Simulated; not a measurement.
**Single-point calculation, with input and output: VPt3**

- system: VPt3 (4 atoms in the cell)
- method: DFT LDA, scalar-relativistic, plane waves, PAW, spin-polarised

The structure derives from an entry of the Crystallography Open Database. Figures and captions count atoms from 1; the log counts them from 0 in places.

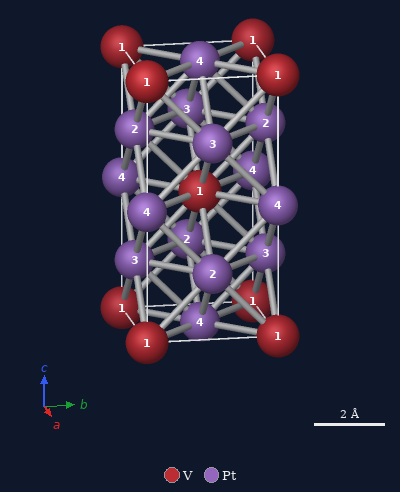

*The structure as given in the input (ball-and-stick view of the cell 2 times as large as that of the calculation, set on its symmetry axes, seen slightly off an axis; atoms are numbered from 1 in the order of the input).*

Input:
```yaml
crystal:
  lattice:
    - [-1.9194998212, 1.9194998212, 3.8979996367]
    - [1.9194998212, -1.9194998212, 3.8979996367]
    - [1.9194998212, 1.9194998212, -3.8979996367]
  atoms:
    - { symbol: V, position: [0.0, 0.0, 0.0], spin: 1.0 }
    - { symbol: Pt, position: [0.75, 0.25, 0.5] }
    - { symbol: Pt, position: [0.25, 0.75, 0.5] }
    - { symbol: Pt, position: [0.5, 0.5, 0.0] }
basis:
  ecutwfc: 420
  ecutrho_ratio: 4
kpoints:
  mp_grid: { grid: [12, 12, 12] }
hamiltonian:
  xc: lda
scf:
  occupations: { method: gaussian, width: 0.05 }
output:
  forces: true
  stress: true
  eigenvalues: true
  populations: true
magnetization:
  spin_polarized: true
```

Launched with:
```bash
dft run input.yaml --threads 4 --pin off --max-ram 9216MiB --backend cpu --events-out ev --progress --plain --runs-dir out
```

Log:
```
Engine: dft, aarch64-unknown-linux-gnu
Pseudopotentials: kind: paw
Pseudopotential: V, paw, valence charge 13, recommended cutoff 420 eV (normal), V.paw
Pseudopotential: Pt, paw, valence charge 18, recommended cutoff 420 eV (normal), Pt.paw
Functional definition: SPW92
  exchange = slater_x
  correlation = pw_c
Crystal: 4 atoms, lattice volume = 57.448 Å³
Basis set: ecut = 420 eV, 1113 PW (Γ)
Bands: 41, of which v1, the nominal top of the filled ones, is band 34 counted from 1 (33 counted from 0)
Symmetry: 16 space group operations
Space group: I4/mmm (ITA 139), of the structure as read, at distance tolerance 3.9e-5 Å
Magnetic group: BNS 139.531 (UNI 1191), of the structure as read, at distance tolerance 3.9e-5 Å
k-points: 163 of 1728
Non-local potential: V, projectors of the file, l = 0: 3, l = 1: 2, l = 2: 3, l = 3: 1
Non-local potential: Pt, projectors of the file, l = 0: 3, l = 1: 2, l = 2: 2, l = 3: 1
PAW form: soft (Blöchl's): semilocal exchange-correlation on the pseudo side does not see the compensation charge
PAW frozen core: V, regenerated for the run's functional, and the local potential with it (the file was generated under x = pbe(κ = 0.804, μ = 0.2195149727645171), c = pbe(β = 0.06672455060314922))
PAW frozen core: Pt, regenerated for the run's functional, and the local potential with it (the file was generated under x = pbe(κ = 0.804, μ = 0.2195149727645171), c = pbe(β = 0.06672455060314922))
PAW one-centre angular grid: V, 590 points (default); XC on 64 Gauss nodes
PAW one-centre angular grid: Pt, 590 points (default); XC on 64 Gauss nodes
Initial density: superposition of atomic densities (chi_scale 0.1, normalization cell, long waves kept (reshape's long-wave potential 0.00 eV rms))
Starting moments: Σ|m| = 1 μB on 1 of 4 sites
Initial wavefunctions: pseudopotential atomic-orbital guess
Functional: x = slater, c = lda
SCF iter   1: F=—  HF=-39600.350998 eV  |F-HF|=—  |Δ(HF+E_count)|=         —  Δρ=8.28e-2 (↑7.64e-2 ↓8.28e-2)  dr2=2.11e1  dr2_m=7.88e-2  M=0.586 μB ∫|m|=0.706 μB  β_m=0.30  ethr=3.10e-3  ⟨swp⟩=5.4  Hψ=42117  notcnv=0  defer=2
Mixer restart at iter 1: flushing history
preconditioner: auto → Kerker (q_TF=auto, 2.799 Å⁻¹)  [metal: Δε(μ)=0.002 eV  Ē_g=6.685 eV  σ=0.050 eV  W_gap=0.02  n_scr=14 (ndim 8)  ℏωp=29.0 eV  f_vac=0.000  D(μ)=4.76/eV (n_scr^D=60)]
spin=Collinear: Kerker preconditioning applied to the charge; magnetization (m = ρ↑ − ρ↓) channel mixes plain (no charge-response kernel on spin).
SCF iter   2: F=—  HF=-39598.727531 eV  |F-HF|=—  |Δ(HF+E_count)|=    1.62e0  Δρ=4.86e-2 (↑4.53e-2 ↓4.86e-2)  dr2=7.43e0  dr2_m=5.37e-2  M=0.546 μB ∫|m|=0.676 μB  β_m=0.49  ethr=3.10e-3  ⟨swp⟩=2.0  Hψ=22854  notcnv=0  defer=540
SCF iter   3: F=—  HF=-39597.265441 eV  |F-HF|=—  |Δ(HF+E_count)|=    1.46e0  Δρ=1.36e-2 (↑1.36e-2 ↓1.00e-2)  dr2=1.73e-1  dr2_m=2.31e-2  M=0.435 μB ∫|m|=0.549 μB  β_m=0.71  ethr=3.10e-3  ⟨swp⟩=2.3  Hψ=21247  notcnv=0  defer=540
SCF iter   4: F=—  HF=-39597.291309 eV  |F-HF|=—  |Δ(HF+E_count)|=   2.59e-2  Δρ=1.15e-2 (↑1.15e-2 ↓2.88e-3)  dr2=8.65e-2  dr2_m=1.67e-2  M=0.290 μB ∫|m|=0.367 μB  β_m=0.76  ethr=2.58e-4  ⟨swp⟩=3.1  Hψ=27433  notcnv=0  defer=520
SCF iter   5: F=—  HF=-39597.303147 eV  |F-HF|=—  |Δ(HF+E_count)|=   1.18e-2  Δρ=2.35e-3 (↑2.35e-3 ↓1.56e-3)  dr2=4.61e-3  dr2_m=1.14e-3  M=0.259 μB ∫|m|=0.320 μB  β_m=0.88  ethr=1.29e-4  ⟨swp⟩=2.1  Hψ=24135  notcnv=0  defer=520
SCF iter   6: F=—  HF=-39597.302438 eV  |F-HF|=—  |Δ(HF+E_count)|=   7.08e-4  Δρ=8.22e-4 (↑7.43e-4 ↓8.22e-4)  dr2=1.79e-3  dr2_m=3.26e-6  M=0.268 μB ∫|m|=0.326 μB  β_m=0.94  ethr=6.88e-6  ⟨swp⟩=2.3  Hψ=24720  notcnv=0  defer=520
SCF iter   7: F=—  HF=-39597.302789 eV  |F-HF|=—  |Δ(HF+E_count)|=   3.51e-4  Δρ=5.30e-4 (↑5.30e-4 ↓5.02e-4)  dr2=8.68e-4  dr2_m=2.01e-6  M=0.265 μB ∫|m|=0.321 μB  β_m=0.97  ethr=2.67e-6  ⟨swp⟩=1.3  Hψ=13476  notcnv=0  defer=521
SCF iter   8: F=—  HF=-39597.302773 eV  |F-HF|=—  |Δ(HF+E_count)|=   1.57e-5  Δρ=3.91e-4 (↑3.91e-4 ↓3.21e-4)  dr2=1.11e-4  dr2_m=5.20e-5  M=0.255 μB ∫|m|=0.308 μB  β_m=0.93  ethr=1.30e-6  ⟨swp⟩=2.4  Hψ=19446  notcnv=0  defer=521
SCF iter   9: F=—  HF=-39597.302764 eV  |F-HF|=—  |Δ(HF+E_count)|=   9.32e-6  Δρ=3.31e-4 (↑3.31e-4 ↓1.79e-4)  dr2=2.44e-5  dr2_m=3.25e-5  M=0.249 μB ∫|m|=0.300 μB  β_m=0.96  ethr=1.66e-7  ⟨swp⟩=2.2  Hψ=16778  notcnv=0  defer=521
SCF iter  10: F=—  HF=-39597.302760 eV  |F-HF|=—  |Δ(HF+E_count)|=   4.24e-6  Δρ=1.25e-4 (↑1.19e-4 ↓1.25e-4)  dr2=4.36e-5  dr2_m=4.67e-8  M=0.238 μB ∫|m|=0.286 μB  β_m=0.98  ethr=3.65e-8  ⟨swp⟩=2.1  Hψ=23359  notcnv=0  defer=521
SCF iter  11: F=—  HF=-39597.302763 eV  |F-HF|=—  |Δ(HF+E_count)|=   3.12e-6  Δρ=6.18e-5 (↑4.17e-5 ↓6.18e-5)  dr2=7.81e-6  dr2_m=9.03e-8  M=0.230 μB ∫|m|=0.276 μB  β_m=0.99  ethr=3.65e-8  ⟨swp⟩=1.5  Hψ=16581  notcnv=0  defer=519
SCF iter  12: F=—  HF=-39597.302764 eV  |F-HF|=—  |Δ(HF+E_count)|=   5.41e-7  Δρ=4.08e-5 (↑4.08e-5 ↓4.06e-5)  dr2=8.57e-8  dr2_m=8.59e-7  M=0.222 μB ∫|m|=0.266 μB  β_m=1.00  ethr=1.17e-8  ⟨swp⟩=1.5  Hψ=18049  notcnv=0  defer=519
SCF iter  13: F=—  HF=-39597.302764 eV  |F-HF|=—  |Δ(HF+E_count)|=   3.03e-7  Δρ=2.09e-5 (↑2.09e-5 ↓1.85e-5)  dr2=3.55e-8  dr2_m=2.00e-7  M=0.214 μB ∫|m|=0.256 μB  β_m=1.00  ethr=1.28e-10  ⟨swp⟩=3.1  Hψ=28489  notcnv=0  defer=519
SCF iter  14: F=—  HF=-39597.302764 eV  |F-HF|=—  |Δ(HF+E_count)|=   1.10e-7  Δρ=9.41e-6 (↑9.41e-6 ↓7.16e-6)  dr2=6.10e-9  dr2_m=3.54e-8  M=0.208 μB ∫|m|=0.249 μB  β_m=1.00  ethr=5.30e-11  ⟨swp⟩=3.0  Hψ=28821  notcnv=0  defer=519
SCF iter  15: F=—  HF=-39597.302764 eV  |F-HF|=—  |Δ(HF+E_count)|=   1.75e-8  Δρ=2.18e-6 (↑1.53e-6 ↓2.18e-6)  dr2=8.15e-9  dr2_m=3.26e-10  M=0.205 μB ∫|m|=0.245 μB  β_m=1.00  ethr=9.11e-12  ⟨swp⟩=3.1  Hψ=29782  notcnv=0  defer=519
SCF iter  16: F=-39597.302764 eV  HF=-39597.302764 eV  |F-HF|=3.71e-10  |Δ(HF+E_count)|=   2.65e-9  Δρ=4.96e-7 (↑4.96e-7 ↓4.18e-7)  dr2=4.72e-10  dr2_m=1.34e-11  M=0.204 μB ∫|m|=0.244 μB  ethr=9.11e-12  ⟨swp⟩=6.9  Hψ=47189  notcnv=0
SCF 1 converged in 16 iterations: F = -39597.302764 eV  dr2 = 4.72e-10
  greatest PAW one-centre occupation: 1.000 electrons in one spin orbital (limit 2), on the V atom at site 0 (counted from 0), in its partial waves of l = 0
Initial density: read from a saved state, or passed on in memory by an earlier SCF of this step, an earlier step, the calling program or the single point that the run made first
Starting moments: Σ|m| = 1 μB on 1 of 4 sites; this step starts from the density that it was given
Initial wavefunctions: those read from a saved state, or passed on in memory by an earlier step or the calling program
iter 1 solved again at ethr=1.00e-12 eV; its pass at ethr=1.49e-6 eV (dr2=4.72e-10 eV) is discarded
SCF iter   1: F=—  HF=-39597.302764 eV  |F-HF|=—  |Δ(HF+E_count)|=         —  Δρ=4.96e-7 (↑4.96e-7 ↓4.17e-7)  dr2=4.72e-10  dr2_m=1.32e-11  M=0.204 μB ∫|m|=0.244 μB  ethr=1.00e-12  ⟨swp⟩=1.0  Hψ=56489  notcnv=0
preconditioner: auto → Kerker (q_TF=auto, 2.799 Å⁻¹)  [metal: Δε(μ)=0.001 eV  Ē_g=6.565 eV  σ=0.050 eV  W_gap=0.02  n_scr=14 (ndim 8)  ℏωp=29.0 eV  f_vac=0.000  D(μ)=4.76/eV (n_scr^D=60)]
spin=Collinear: Kerker preconditioning applied to the charge; magnetization (m = ρ↑ − ρ↓) channel mixes plain (no charge-response kernel on spin).
SCF iter   2: F=—  HF=-39597.302748 eV  |F-HF|=—  |Δ(HF+E_count)|=   1.57e-5  Δρ=1.13e-4 (↑1.13e-4 ↓9.32e-5)  dr2=9.93e-6  dr2_m=1.75e-6  M=0.055 μB ∫|m|=0.066 μB  ethr=1.49e-6  ⟨swp⟩=1.0  Hψ=44508  notcnv=0
SCF iter   3: F=—  HF=-39597.302763 eV  |F-HF|=—  |Δ(HF+E_count)|=   1.48e-5  Δρ=3.35e-5 (↑3.35e-5 ↓1.61e-5)  dr2=1.78e-6  dr2_m=7.50e-8  M=0.226 μB ∫|m|=0.271 μB  ethr=2.41e-8  ⟨swp⟩=1.0  Hψ=28150  notcnv=0
SCF iter   4: F=—  HF=-39597.302764 eV  |F-HF|=—  |Δ(HF+E_count)|=   8.30e-7  Δρ=2.41e-6 (↑1.37e-6 ↓2.41e-6)  dr2=2.76e-9  dr2_m=1.53e-9  M=0.210 μB ∫|m|=0.251 μB  ethr=1.49e-10  ⟨swp⟩=1.0  Hψ=28036  notcnv=0
SCF iter   5: F=-39597.302764 eV  HF=-39597.302764 eV  |F-HF|=1.02e-10  |Δ(HF+E_count)|=   6.26e-8  Δρ=3.22e-7 (↑3.22e-7 ↓1.66e-7)  dr2=1.16e-10  dr2_m=1.06e-11  M=0.204 μB ∫|m|=0.243 μB  ethr=8.31e-12  ⟨swp⟩=1.0  Hψ=36881  notcnv=0
an SCF along what the orbitals of the run's state read of its open shells (or to have them read: on a GPU, or by another smearing), with the run's symmetry operations kept, reached no lower state that the run goes on to. This is no proof of a minimum
SCF converged after 16 iterations
Magnetization: 0.2037 μB (33.6019 up, 33.3981 down)
Absolute magnetization: 0.2443 μB (∫|ρ↑−ρ↓|, with the PAW one-centre terms)
Spin contamination: 0.0119 ħ² per cell (⟨S²⟩ above its minimum at these occupations)
Per-site moments (μB) at R_I (Å): [(0.19621848044058285, 1.1197653555469307), (-0.00411472339272319, 1.1197653555469307), (-0.004114723392723213, 1.1197653555469307), (-0.0028167894318954913, 1.1197653555469307)]
Free energy (F): -39597.302764 eV
Harris-Foulkes:  -39597.302764 eV  (|F-HF|=3.71e-10)
Internal energy: -39597.296817 eV  (E = F + TS)
E sigma→0 (E₀):  -39597.299791 eV
Entropy (-TS):   -0.005947 eV (-1.487 meV/atom)
Fermi energy:    22.409673 eV
--- Per-component energies (eV) ---
  E_band       = -538.515362
  E_kinetic    = 2253.796027
  E_local      = -5272.278917  (includes V_loc(G=0)·N_el)
  E_nonlocal   = 575.580839
  E_hartree    = 2031.476303
  E_xc         = -913.620311
  E_vxc        = -1077.131038  (∫ρ·V_xc dr)
  E_paw        = -28592.983688  (= ΣΔE_a)
  E_vpaw       = -1081.435521  (= ΣTr[D̂ρ^β])
  E_aug_tail   = 0.000718  (compensation charges beyond the density's cutoff)
  E_ewald      = -9681.005547
  E_core_change = 1.737758  (= ΣΔE_core)
  E_smearing   = -0.005947  (= −TS)
  E_closure    = 0.000000  (closes the sum)
  Σ components = -39597.302764   (vs F -39597.302764, Δ=0.00e0)
--- Forces (eV/Å), atoms counted from 1 ---
  atom   1  V     -0.00000000    -0.00000000     0.00000000
  atom   2  Pt    -0.00000000     0.00000000    -0.00000000
  atom   3  Pt     0.00000000     0.00000000     0.00000000
  atom   4  Pt     0.00000000    -0.00000000    -0.00000000
  max |Σ_I F_I| component: 6.25e-17 eV/Å
--- Stress (GPa, compression-positive) ---
       -4.941831       0.000000      -0.000000
        0.000000      -4.941831       0.000000
       -0.000000       0.000000      -5.228790
  P = ⅓ Tr σ = -5.0375 GPa (-50.375 kbar)
--- Band table (eV; the first three rows and the last of 326) ---
  k-point 0 ↑: bands = ["-76.5403", "-76.5087", "-76.2778", "-41.9902", "-30.7945", "-30.7945", "-30.7508", "-30.5959", "-30.5536", "-30.5536", "-30.3932", "-30.3932", "-30.2866", "-16.1783", "-16.1084", "-16.1084", "12.2923", "15.3823", "15.7778", "16.1956", "17.3677", "17.5178", "17.5178", "17.9904", "17.9904", "18.9916", "19.8059", "19.8059", "20.1521", "20.4875", "21.2434", "22.4339", "22.9253", "23.4049", "23.6945", "23.6945", "24.1164", "24.2118", "30.0474", "30.2822", "30.4752"]
  k-point 1 ↑: bands = ["-76.5392", "-76.5098", "-76.2779", "-41.9902", "-30.8046", "-30.7741", "-30.7388", "-30.6110", "-30.5680", "-30.5432", "-30.4002", "-30.3889", "-30.2887", "-16.1784", "-16.1105", "-16.1087", "12.4828", "15.5107", "15.9014", "16.3241", "17.3449", "17.4225", "17.6904", "17.8387", "18.0086", "19.0804", "19.6298", "19.7085", "20.2760", "20.5064", "21.1213", "22.4603", "22.5527", "22.6547", "23.2417", "23.6514", "23.9815", "25.5055", "28.8118", "29.5914", "29.8450"]
  k-point 2 ↑: bands = ["-76.5362", "-76.5125", "-76.2781", "-41.9902", "-30.8237", "-30.7181", "-30.7138", "-30.6396", "-30.6126", "-30.5265", "-30.4144", "-30.3783", "-30.2951", "-16.1786", "-16.1152", "-16.1095", "13.0261", "15.8111", "16.3038", "16.6915", "16.9203", "17.3612", "17.6298", "18.0187", "18.1396", "19.2834", "19.4517", "19.5606", "20.0446", "20.5006", "20.7975", "21.5890", "22.2842", "22.4661", "22.8445", "23.5115", "23.5615", "27.2425", "28.1845", "28.5149", "28.7005"]
  k-point 162 ↓: bands = ["-76.5407", "-76.5106", "-76.2813", "-41.7959", "-30.8279", "-30.8279", "-30.6577", "-30.5942", "-30.5132", "-30.5132", "-30.4056", "-30.4056", "-30.3893", "-16.0262", "-15.9012", "-15.9012", "14.4473", "15.0648", "15.6901", "15.7760", "15.8872", "15.8872", "16.4336", "18.0569", "19.0494", "20.1006", "20.1006", "20.2569", "21.3753", "21.3753", "21.4531", "22.1730", "22.9223", "23.5798", "23.6792", "23.8354", "23.8354", "24.3652", "24.4319", "24.4319", "31.4642"]
--- Löwdin populations: 4 sites ---
  site symbol       q [e]    m [muB]
     0      V     12.6600     0.2237
     1     Pt     17.8602    -0.0064
     2     Pt     17.8602    -0.0064
     3     Pt     17.9661    -0.0078
  spilling = 0.009753 (of n_electrons = 67.000000)
```

File populations.tsv:
```
# site	symbol	l	j	q_up	q_dn
# orbitals = lowdin
# n_electrons = 67.000000
# spilling = 0.009753
0	V	0_3S	-	0.996066	0.996099
0	V	0_4S	-	0.401754	0.401223
0	V	1_3P	-	2.998683	2.998665
0	V	2_3D	-	2.045357	1.822159
1	Pt	0_5S	-	0.988916	0.988903
1	Pt	0_6S	-	0.501196	0.502663
1	Pt	1_5P	-	2.998112	2.998081
1	Pt	2_5D	-	4.438703	4.443639
2	Pt	0_5S	-	0.988916	0.988903
2	Pt	0_6S	-	0.501196	0.502663
2	Pt	1_5P	-	2.998112	2.998081
2	Pt	2_5D	-	4.438703	4.443639
3	Pt	0_5S	-	0.989130	0.989121
3	Pt	0_6S	-	0.525108	0.527391
3	Pt	1_5P	-	2.997687	2.997492
3	Pt	2_5D	-	4.467239	4.472942
```

Key numbers:

```tsv
quantity	value
outcome	converged
space group (tolerance 0.01 Å)	I4/mmm (139)
electrons treated	67
free energy	−39597.3028 eV
Fermi energy	22.410 eV
gap on the k-point mesh	none (metallic)
net moment of the cell	0.20 μB
integrated absolute moment	0.24 μB
pressure	−5.04 GPa
largest force (length of the vector)	under 0.001 eV/Å
hardware	4 threads of Arm Neoverse V1, 24 GiB of memory available, shared host
wall time	1.8 min (CPU time 7 min)
peak memory	2.3 GiB
```

Remarks:

Spin–orbit coupling is left out, which matters for Pt. The cell is under a tension of 5.0 GPa at this level, so it is not at its equilibrium volume.
